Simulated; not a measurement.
# LuF₃: crystal structure

LuF₃, trigonal, space group P3̄m1 (No. 164), a = 3.799 Å and c = 4.211 Å. This is the relaxed structure, by LDA.

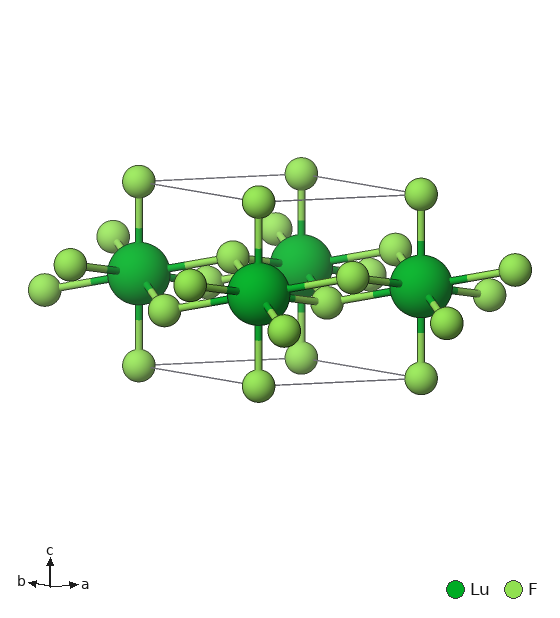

Thin lines mark the conventional cell. Atoms beyond the cell are drawn where they complete the neighbours of those inside.

Around each Lu lie eight F, at the corners of a distorted cube, two at 2.11 Å and six at 2.24 Å. The LuF₈ cubes share edges and corners with one another. The bonds link all atoms into one three-dimensional net.

With 1 formula unit in a cell of 52.6 Å³ the density is 7.32 g/cm³. The structure is taken as given: this run doesn't tell whether it is the form that the compound takes at room conditions.

Cost of the run (cell relaxation, LDA, LuF3, 4 atoms, k-mesh 9×9×6, cutoff 420 eV): 3.2 s of wall time on 4 threads of Arm Neoverse V2, shared host.
